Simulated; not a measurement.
## Preparing CdS (P6_3mc) as a host crystal

Aim: the runs on the perfect crystal CdS (P6_3mc) that a defect calculation needs first.

Method: plane-wave PAW DFT, r2SCAN; relaxation of the host's cell and atoms; PAW set soft_1, in the first sound run; inputs show where later runs differ.

## Step 1: The starting structure

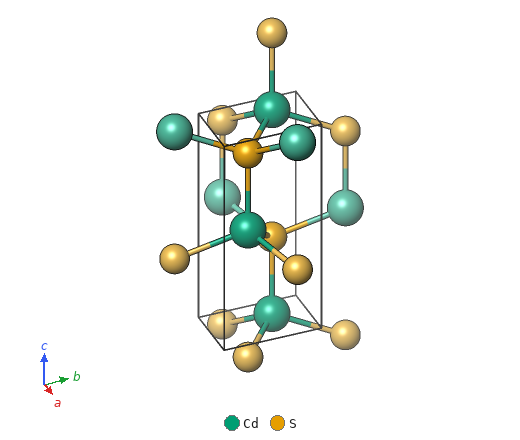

The starting structure, seen slightly off an axis (cadmium teal, sulfur orange). Some periodic images of atoms are drawn too.

## Step 2: Host cell relaxation

Lattice and positions are set free, within the symmetry that the program keeps.

Contents of cell/input.yaml:

```yaml
crystal:
  lattice:
    - [4.1688381, 0.0, 0.0]
    - [-2.084419, 3.6103197, 0.0]
    - [0.0, 0.0, 6.7796174]
  atoms:
    - { symbol: Cd, position: [0.66666667, 0.33333333, 0.50022437] }
    - { symbol: Cd, position: [0.33333333, 0.66666667, 0.00022437] }
    - { symbol: S, position: [0.66666667, 0.33333333, 0.87677563] }
    - { symbol: S, position: [0.33333333, 0.66666667, 0.37677563] }
basis:
  ecutwfc: 500
  xc_grid: 2
hamiltonian:
  xc: r2scan
  pseudopotentials: { kind: paw, paw: { folder: soft_1 } }
kpoints:
  mp_grid: { grid: [8, 8, 4] }
scf:
  occupations: { method: fixed }
  max_iter: 100
relax:
  f_tol: 0.005
  max_steps: 60
  cell: {}
output:
  forces: true
  stress: true
checkpoint:
  write: "../cell.run"
  compress: false
  write_wavefunctions: false
  write_every: 100000
```

The run is started by

```
$ dft run input.yaml --threads 32 --pin off --max-ram 56524MiB --backend cuda --events-out ev --progress --plain --runs-dir out --max-vram 78GiB
```

Numbers of over 12 decimals in the logs are rounded to 6 here.

The program printed:

```text
Engine: dft, aarch64-unknown-linux-gnu
[...]
Pseudopotential: Cd, paw, valence charge 20, recommended cutoff 500 eV (meta_gga), soft_1/Cd.paw
Pseudopotential: S, paw, valence charge 6, recommended cutoff 500 eV (meta_gga), soft_1/S.paw
Functional definition: r2SCAN
[...]
Crystal: 4 atoms, lattice volume = 102.039 Å³
Basis set: ecut = 500 eV, 2611 PW (Γ), exchange–correlation on 64×64×100 points (8 copies of the dense FFT grid, shifted against one another)
Bands: 32, of which v1, the nominal top of the filled ones, is band 26 counted from 1 (25 counted from 0)
[...]
Space group: P63mc (ITA 186), of the structure as read, at distance tolerance 4.7e-5 Å
k-points: 30 of 256 (time reversal used)
[...]
Functional: x = r2scan, c = r2scan; τ floored in thin density (d = 2e-4 eV/Å³)
[...]
SCF 3 converged in 5 iterations: F = -18351.350688 eV  dr2 = 3.43e-11
relax step   3: F+E_penalty+E_count = -18351.35068849 eV  Δ(F+E_penalty+E_count) = +1.658e-4 eV  max|allowed force component| = 3.065e-3 eV/Å  Δτ_max = 0.0000 Å  P = +0.026 GPa  Ω = 101.615 Å³  stress [...]
basis re-selected at this cell: Δ(F+E_penalty+E_count) = +1.658e-4 eV, ΔP = -0.000 GPa vs the last step (what re-selecting the basis moved, of the pressure what is left beyond the Pulay correction tha [...]
SCF converged after 5 iterations
Free energy (F): -18351.350688 eV
[...]
Fermi energy:    6.310357 eV
--- Per-component energies (eV) ---
[...]
--- Forces (eV/Å), atoms counted from 1 ---
[...]
--- Stress (GPa, compression-positive) ---
        0.022389       0.000000       0.000000
        0.000000       0.022389      -0.000000
        0.000000       0.000000       0.032051
  P = ⅓ Tr σ = 0.0256 GPa (0.256 kbar)
--- Band table (eV; the first three rows and the last of 30) ---
[...]
--- Relaxed structure (2 steps of the walk, 2 accepted, 1 SCFs on fresh bases) ---
[...]
```

Wall time 2.1 s (1 × NVIDIA GB200 with 32 threads of Arm Neoverse V2, shared host); peak memory 1.1 GiB; 7.4 s of CPU time.

Step by step:

```csv
step,energy less that of the first step (eV),largest force component (eV/Å),pressure (GPa),volume (Å³)
1,0.0000,0.0064,-0.22,102.04
2,-0.0004,0.0031,0.03,101.62
3*,-0.0003,0.0031,0.03,101.62
```

Relaxation steps marked * repeat the geometry before them on a plane-wave basis chosen anew for their cell, so energy and pressure can jump there.

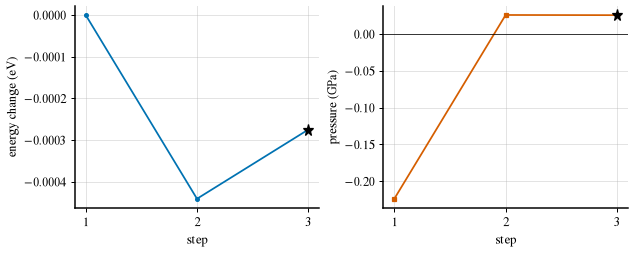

Energy and pressure along the relaxation. Stars mark steps on a basis chosen anew.

```csv
"conventional cell, symmetrised",before,after,change
a (Å),4.169,4.164,-0.1 %
b (Å),4.169,4.164,-0.1 %
c (Å),6.780,6.768,-0.2 %
volume (Å³/atom),25.51,25.40,-0.4 %
```

The relaxed structure:

```xyz
4
Lattice="4.1639 0.0000 0.0000 -2.0819 3.6060 0.0000 0.0000 0.0000 6.7675" Properties=species:S:1:pos:R:3 pbc="T T T"
Cd    2.0819    1.2020    3.3845
Cd    0.0000    2.4040    0.0007
S     2.0819    1.2020    5.9344
S     0.0000    2.4040    2.5506
```

Numbers from this step:

```yaml
pressure: 0.02561 GPa
```

The cell shrank by 0.4 % in volume.

## Step 3: Dielectric tensors of the host

The response to a uniform electric field gives the electronic dielectric tensor.

This step: plane-wave PAW DFPT, PBEsol; dielectric tensors, Born charges and zone-centre modes of the host; PAW set soft_1.

Contents of eps/input.yaml:

```yaml
crystal:
  lattice:
    - [4.163892714, -2.88e-08, 0.0]
    - [-2.081946332, 3.6060368833, 0.0]
    - [0.0, 0.0, 6.7675079654]
  atoms:
    - { symbol: Cd, position: [0.6666666667, 0.3333333333, 0.5001052249] }
    - { symbol: Cd, position: [0.3333333333, 0.6666666667, 0.0001052249] }
    - { symbol: S, position: [0.6666666667, 0.3333333333, 0.8768947751] }
    - { symbol: S, position: [0.3333333333, 0.6666666667, 0.3768947751] }
basis:
  ecutwfc: 420
hamiltonian:
  xc: pbesol
  pseudopotentials: { kind: paw, paw: { folder: soft_1 }, xc_functional: pbe }
kpoints:
  mp_grid: { grid: [7, 7, 4] }
scf:
  occupations: { method: fixed }
  max_iter: 100
phonons:
  method: dfpt
  dielectric: true
  rigid_motions: translations
```

The program printed:

```text
[...]
Crystal: 4 atoms, lattice volume = 101.615 Å³
Basis set: ecut = 420 eV, 1985 PW (Γ), exchange–correlation on 60×60×96 points (8 copies of the dense FFT grid, shifted against one another)
Bands: 32, of which v1, the nominal top of the filled ones, is band 26 counted from 1 (25 counted from 0)
[...]
k-points: 60 of 196 (irreducible under 2 space group operations, time reversal used)
[...]
SCF iter   1: F=—  HF=-18140.677790 eV  |F-HF|=—  |Δ(HF+E_count)|=         —  Δρ=2.53e-2  dr2=4.98e-1  ethr=3.10e-3  ⟨swp⟩=4.9  Hψ=6750  notcnv=0  defer=238
[...]
k-points: 90
[...]
SCF iter   3: F=—  HF=-18140.552348 eV  |F-HF|=—  |Δ(HF+E_count)|=   1.65e-6  Δρ=1.68e-5  dr2=1.75e-7  ethr=4.23e-9
SCF iter   4: F=-18140.552349 eV  HF=-18140.552349 eV  |F-HF|=3.61e-8  |Δ(HF+E_count)|=   4.79e-8  Δρ=4.27e-6  dr2=3.57e-8  ethr=3.36e-10
SCF 1 converged in 4 iterations: F = -18140.552349 eV  dr2 = 3.57e-8
[...]
WARN: field response: ε∞ stands inside a basis, on 10×10×6 points; the force constants stand on the 7×7×4 k-mesh, whose period is 8.95 times the interband length at k = (0.0000, 0.0000, 0.0000), direc [...]
SCF converged after 10 iterations
Free energy (F): -18140.570082 eV
[...]
Fermi energy:    6.468996 eV
[...]
--- Band table (eV; the first three rows and the last of 60) ---
[...]
--- Phonons (Γ-DFPT): 4 representative perturbations + reference (Σ response iterations 22) ---
  k mesh reduced under 2 symmetry operations, with k and −k counted as one. Each operation leaves every solved perturbation unchanged. A smaller set is not considered because the run solves the response to a homogeneous field
  ASR residual: 3.106e-5 → 0.000e0 eV/Å²; symmetrization residual: 1.298e-6 eV/Å²
  ASR residual per site (eV/Å²): 6.27e-6 6.27e-6 3.11e-5 3.11e-5
  Γ frequencies (cm⁻¹): 0.00 0.00 0.00 44.57 44.57 129.67 216.93 224.47 224.47 236.52 236.52 283.76
  ε∞ (high-frequency dielectric tensor):
        6.285733    -0.000000     0.000000
        0.000000     6.285733    -0.000000
        0.000000    -0.000000     6.378705
  ε⁰ (static dielectric tensor: ions relaxed, cell fixed):
        9.816362    -0.000000     0.000000
        0.000000     9.816362    -0.000000
        0.000000    -0.000000    10.488063
  ε⁰ − ε∞ (ionic part):
        3.530628    -0.000000     0.000000
       -0.000000     3.530628    -0.000000
        0.000000    -0.000000     4.109357
  softest optical mode at Γ: 44.57 cm⁻¹; the repairs (sum rule, projections) moved no ω² at Γ by more than (0.63 cm⁻¹)²
  Born effective charges Z* (e; rows j = field, columns β = displacement):
    site 0:
         2.14057   -0.00000    0.00000
        -0.00000    2.14057   -0.00000
         0.00000   -0.00000    2.23177
    site 1:
         2.14057   -0.00000    0.00000
        -0.00000    2.14057   -0.00000
         0.00000   -0.00000    2.23177
    site 2:
        -2.14057    0.00000   -0.00000
         0.00000   -2.14057    0.00000
        -0.00000    0.00000   -2.23177
    site 3:
        -2.14057    0.00000   -0.00000
         0.00000   -2.14057    0.00000
        -0.00000    0.00000   -2.23177
  Z* charge neutrality: 7.053e-3 e pre-enforcement
  solved inside a basis spanned on kpoints, on 10×10×6 k-points transformed towards the longest dipole: ε∞ is read to err by 2.5e-2, Z* by 2.4e-2 e (field_mesh: kpoints solves on kpoints); Z* is corrected for what the basis lacks
  optical modes at Γ without the LO–TO term, one row a degenerate level:
      ω (cm⁻¹)  modes    IR ((D/Å)²/amu)
         44.57      2             0.0000
        129.67      1             0.0000
        216.93      1             9.2129
        224.47      2            16.9507
        236.52      2             0.0000
        283.76      1             0.0000
  optical modes at Γ + LO–TO along q̂ = [1.0000, 0.0000, 0.0000]:
      ω (cm⁻¹)  modes    IR ((D/Å)²/amu)
         44.57      2             0.0000
        129.67      1             0.0000
        216.93      1             9.2129
        224.47      1             8.4753
        236.52      2             0.0000
        280.51      1             8.4753
        283.76      1             0.0000
  optical modes at Γ + LO–TO along q̂ = [0.0000, 1.0000, 0.0000]:
      ω (cm⁻¹)  modes    IR ((D/Å)²/amu)
         44.57      2             0.0000
        129.67      1             0.0000
        216.93      1             9.2129
        224.47      1             8.4753
        236.52      2             0.0000
        280.51      1             8.4753
        283.76      1             0.0000
  optical modes at Γ + LO–TO along q̂ = [0.0000, 0.0000, 1.0000]:
      ω (cm⁻¹)  modes    IR ((D/Å)²/amu)
         44.57      2             0.0000
        129.67      1             0.0000
        224.47      2            16.9507
        236.52      2             0.0000
        278.16      1             9.2129
        283.76      1             0.0000
[...]
```

It took 10 s on 1 × NVIDIA GB200 with 32 threads; peak memory 2.4 GiB.

Electronic dielectric tensor:

```
6.29 0.00 0.00
0.00 6.29 0.00
0.00 0.00 6.38
```

Static dielectric tensor:

```
 9.82  0.00  0.00
 0.00  9.82  0.00
 0.00  0.00 10.49
```

The principal values of the electronic dielectric tensor are 6.29, 6.29 and 6.38. The principal values of the static dielectric tensor are 9.82, 9.82 and 10.49.

## Step 4: Primitive cell on a dense mesh

A dense mesh gives the host's converged energy, against which the supercell's sampling is tested.

This step: plane-wave PAW DFT, r2SCAN; single point of the host's primitive cell on a dense mesh; PAW set soft_1.

Contents of dense/input.yaml:

```yaml
crystal:
  lattice:
    - [4.163892714, -2.88e-08, 0.0]
    - [-2.081946332, 3.6060368833, 0.0]
    - [0.0, 0.0, 6.7675079654]
  atoms:
    - { symbol: Cd, position: [0.6666666667, 0.3333333333, 0.5001052249] }
    - { symbol: Cd, position: [0.3333333333, 0.6666666667, 0.0001052249] }
    - { symbol: S, position: [0.6666666667, 0.3333333333, 0.8768947751] }
    - { symbol: S, position: [0.3333333333, 0.6666666667, 0.3768947751] }
basis:
  ecutwfc: 500
  xc_grid: 2
hamiltonian:
  xc: r2scan
  pseudopotentials: { kind: paw, paw: { folder: soft_1 } }
kpoints:
  mp_grid: { grid: [8, 8, 4] }
scf:
  occupations: { method: fermi_dirac, width: 0.01 }
  max_iter: 80
```

The program printed:

```text
[...]
Crystal: 4 atoms, lattice volume = 101.615 Å³
Basis set: ecut = 500 eV, 2575 PW (Γ), exchange–correlation on 64×64×100 points (8 copies of the dense FFT grid, shifted against one another)
Bands: 30, of which v1, the nominal top of the filled ones, is band 26 counted from 1 (25 counted from 0)
[...]
k-points: 30 of 256 (time reversal used)
[...]
SCF iter   2: F=—  HF=-18351.301007 eV  |F-HF|=—  |Δ(HF+E_count)|=   2.54e-2  Δρ=1.59e-2  dr2=2.04e-1  dr2_τ=1.80e-2  ethr=1.50e-3  ⟨swp⟩=3.0  Hψ=1802  notcnv=0
[...]
SCF iter   7: F=—  HF=-18351.350688 eV  |F-HF|=—  |Δ(HF+E_count)|=   2.62e-6  Δρ=1.28e-5  dr2=1.67e-7  dr2_τ=2.93e-9  ethr=6.27e-9  ⟨swp⟩=2.0  Hψ=1438  notcnv=0
SCF iter   8: F=-18351.350688 eV  HF=-18351.350688 eV  |F-HF|=1.94e-9  |Δ(HF+E_count)|=   9.48e-8  Δρ=3.19e-6  dr2=9.50e-9  dr2_τ=3.13e-10  ethr=1.95e-10  ⟨swp⟩=3.0  Hψ=2150  notcnv=0
SCF 1 converged in 8 iterations: F = -18351.350688 eV  dr2 = 9.50e-9
[...]
SCF converged after 8 iterations
Free energy (F): -18351.350688 eV
[...]
Fermi energy:    7.127708 eV
[...]
```

It took 1.1 s on 1 × NVIDIA GB200 with 32 threads; peak memory 1 GiB; 2.3 s of CPU time.

## Step 5: Self-consistent run

This step: plane-wave PAW DFT, r2SCAN; single point of the defect-free supercell, a test of its k-points; PAW set soft_1.

System of this step: CdS (P6_3mc). The cell holds 72 atoms: 36 Cd and 36 S. Its edges and angles: a = 12.492 Å, b = 12.492 Å, c = 13.535 Å, α = 90.0°, β = 90.0°, γ = 120.0°.

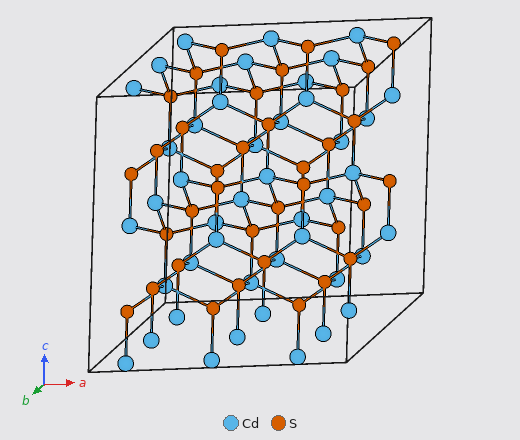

The cell of this step (cadmium blue, sulfur orange). Some periodic images of atoms are drawn too.

Contents of pristine.sampling/input.yaml:

```yaml
crystal:
  lattice:
    - [12.4916781419, -8.65e-08, 0.0]
    - [-6.245838996, 10.81811065, 0.0]
    - [0.0, 0.0, 13.5350159308]
  atoms:
    - { symbol: Cd, position: [0.2222222222, 0.1111111111, 0.2500526124] }
    - { symbol: Cd, position: [0.1111111111, 0.2222222222, 5.26124e-05] }
    - { symbol: S, position: [0.2222222222, 0.1111111111, 0.4384473876] }
    - { symbol: S, position: [0.1111111111, 0.2222222222, 0.1884473876] }
    - { symbol: Cd, position: [0.2222222222, 0.1111111111, 0.7500526124] }
    - { symbol: Cd, position: [0.1111111111, 0.2222222222, 0.5000526124] }
    - { symbol: S, position: [0.2222222222, 0.1111111111, 0.9384473876] }
    - { symbol: S, position: [0.1111111111, 0.2222222222, 0.6884473876] }
    - { symbol: Cd, position: [0.2222222222, 0.4444444444, 0.2500526124] }
    - { symbol: Cd, position: [0.1111111111, 0.5555555556, 5.26124e-05] }
    - { symbol: S, position: [0.2222222222, 0.4444444444, 0.4384473876] }
    - { symbol: S, position: [0.1111111111, 0.5555555556, 0.1884473876] }
    - { symbol: Cd, position: [0.2222222222, 0.4444444444, 0.7500526124] }
    - { symbol: Cd, position: [0.1111111111, 0.5555555556, 0.5000526124] }
    - { symbol: S, position: [0.2222222222, 0.4444444444, 0.9384473876] }
    - { symbol: S, position: [0.1111111111, 0.5555555556, 0.6884473876] }
    - { symbol: Cd, position: [0.2222222222, 0.7777777778, 0.2500526124] }
    - { symbol: Cd, position: [0.1111111111, 0.8888888889, 5.26124e-05] }
    - { symbol: S, position: [0.2222222222, 0.7777777778, 0.4384473876] }
    - { symbol: S, position: [0.1111111111, 0.8888888889, 0.1884473876] }
    - { symbol: Cd, position: [0.2222222222, 0.7777777778, 0.7500526124] }
    - { symbol: Cd, position: [0.1111111111, 0.8888888889, 0.5000526124] }
    - { symbol: S, position: [0.2222222222, 0.7777777778, 0.9384473876] }
    - { symbol: S, position: [0.1111111111, 0.8888888889, 0.6884473876] }
    - { symbol: Cd, position: [0.5555555556, 0.1111111111, 0.2500526124] }
    - { symbol: Cd, position: [0.4444444444, 0.2222222222, 5.26124e-05] }
    - { symbol: S, position: [0.5555555556, 0.1111111111, 0.4384473876] }
    - { symbol: S, position: [0.4444444444, 0.2222222222, 0.1884473876] }
    - { symbol: Cd, position: [0.5555555556, 0.1111111111, 0.7500526124] }
    - { symbol: Cd, position: [0.4444444444, 0.2222222222, 0.5000526124] }
    - { symbol: S, position: [0.5555555556, 0.1111111111, 0.9384473876] }
    - { symbol: S, position: [0.4444444444, 0.2222222222, 0.6884473876] }
    - { symbol: Cd, position: [0.5555555556, 0.4444444444, 0.2500526124] }
    - { symbol: Cd, position: [0.4444444444, 0.5555555556, 5.26124e-05] }
    - { symbol: S, position: [0.5555555556, 0.4444444444, 0.4384473876] }
    - { symbol: S, position: [0.4444444444, 0.5555555556, 0.1884473876] }
    - { symbol: Cd, position: [0.5555555556, 0.4444444444, 0.7500526124] }
    - { symbol: Cd, position: [0.4444444444, 0.5555555556, 0.5000526124] }
    - { symbol: S, position: [0.5555555556, 0.4444444444, 0.9384473876] }
    - { symbol: S, position: [0.4444444444, 0.5555555556, 0.6884473876] }
    - { symbol: Cd, position: [0.5555555556, 0.7777777778, 0.2500526124] }
    - { symbol: Cd, position: [0.4444444444, 0.8888888889, 5.26124e-05] }
    - { symbol: S, position: [0.5555555556, 0.7777777778, 0.4384473876] }
    - { symbol: S, position: [0.4444444444, 0.8888888889, 0.1884473876] }
    - { symbol: Cd, position: [0.5555555556, 0.7777777778, 0.7500526124] }
    - { symbol: Cd, position: [0.4444444444, 0.8888888889, 0.5000526124] }
    - { symbol: S, position: [0.5555555556, 0.7777777778, 0.9384473876] }
    - { symbol: S, position: [0.4444444444, 0.8888888889, 0.6884473876] }
    - { symbol: Cd, position: [0.8888888889, 0.1111111111, 0.2500526124] }
    - { symbol: Cd, position: [0.7777777778, 0.2222222222, 5.26124e-05] }
    - { symbol: S, position: [0.8888888889, 0.1111111111, 0.4384473876] }
    - { symbol: S, position: [0.7777777778, 0.2222222222, 0.1884473876] }
    - { symbol: Cd, position: [0.8888888889, 0.1111111111, 0.7500526124] }
    - { symbol: Cd, position: [0.7777777778, 0.2222222222, 0.5000526124] }
    - { symbol: S, position: [0.8888888889, 0.1111111111, 0.9384473876] }
    - { symbol: S, position: [0.7777777778, 0.2222222222, 0.6884473876] }
    - { symbol: Cd, position: [0.8888888889, 0.4444444444, 0.2500526124] }
    - { symbol: Cd, position: [0.7777777778, 0.5555555556, 5.26124e-05] }
    - { symbol: S, position: [0.8888888889, 0.4444444444, 0.4384473876] }
    - { symbol: S, position: [0.7777777778, 0.5555555556, 0.1884473876] }
    - { symbol: Cd, position: [0.8888888889, 0.4444444444, 0.7500526124] }
    - { symbol: Cd, position: [0.7777777778, 0.5555555556, 0.5000526124] }
    - { symbol: S, position: [0.8888888889, 0.4444444444, 0.9384473876] }
    - { symbol: S, position: [0.7777777778, 0.5555555556, 0.6884473876] }
    - { symbol: Cd, position: [0.8888888889, 0.7777777778, 0.2500526124] }
    - { symbol: Cd, position: [0.7777777778, 0.8888888889, 5.26124e-05] }
    - { symbol: S, position: [0.8888888889, 0.7777777778, 0.4384473876] }
    - { symbol: S, position: [0.7777777778, 0.8888888889, 0.1884473876] }
    - { symbol: Cd, position: [0.8888888889, 0.7777777778, 0.7500526124] }
    - { symbol: Cd, position: [0.7777777778, 0.8888888889, 0.5000526124] }
    - { symbol: S, position: [0.8888888889, 0.7777777778, 0.9384473876] }
    - { symbol: S, position: [0.7777777778, 0.8888888889, 0.6884473876] }
basis:
  ecutwfc: 500
  xc_grid: 2
hamiltonian:
  xc: r2scan
  pseudopotentials: { kind: paw, paw: { folder: soft_1 } }
kpoints:
  mp_grid: { grid: [1, 1, 1], shift: [0.25, 0.25, 0.25] }
scf:
  occupations: { method: fermi_dirac, width: 0.01 }
  max_iter: 80
```

The program printed:

```text
[...]
Crystal: 72 atoms, lattice volume = 1829.073 Å³
Basis set: ecut = 500 eV, 46549 PW (Γ), exchange–correlation on 192×192×200 points (8 copies of the dense FFT grid, shifted against one another)
Bands: 540, of which v1, the nominal top of the filled ones, is band 468 counted from 1 (467 counted from 0)
[...]
k-points: 1
[...]
SCF iter   2: F=—  HF=-330324.219632 eV  |F-HF|=—  |Δ(HF+E_count)|=   3.92e-1  Δρ=1.58e-2  dr2=3.59e0  dr2_τ=3.21e-1  ethr=1.46e-3  ⟨swp⟩=4.0  Hψ=1120  notcnv=0
[...]
SCF iter   7: F=—  HF=-330325.102040 eV  |F-HF|=—  |Δ(HF+E_count)|=   1.39e-2  Δρ=9.76e-6  dr2=2.22e-6  dr2_τ=7.27e-8  ethr=5.23e-9  ⟨swp⟩=2.0  Hψ=796  notcnv=0  defer=68
SCF iter   8: F=-330325.102042 eV  HF=-330325.102042 eV  |F-HF|=2.91e-8  |Δ(HF+E_count)|=   1.57e-6  Δρ=2.30e-6  dr2=1.04e-7  dr2_τ=5.17e-9  ethr=1.07e-10  ⟨swp⟩=3.0  Hψ=1299  notcnv=0
SCF 1 converged in 8 iterations: F = -330325.102042 eV  dr2 = 1.04e-7
[...]
SCF converged after 8 iterations
Free energy (F): -330325.102042 eV
[...]
Fermi energy:    7.547525 eV
[...]
```

Wall time 1.8 s (1 × NVIDIA GB200 with 32 threads); peak memory 1.5 GiB; 4.5 s of CPU time.

Numbers from this step:

```yaml
energy_over_dense_mesh: -0.01097 eV/atom
```

(Continued in part 2 of 2.)

[Logs are printed without paths, hosts, clocks, repeated set-up lines and the standing remarks that a program may print on its own settings, such as how far it seeks lower states.]

[Hosts, paths, dates, database ids (printed as entryN), source tags and the programs' standing remarks are cut or masked in the printed files.]

[Runs of the host that timed out are not shown.]

[For some hosts the program warned that the k-mesh of the response run may be too coarse for force constants and the static dielectric constant; such warnings are not always shown.]
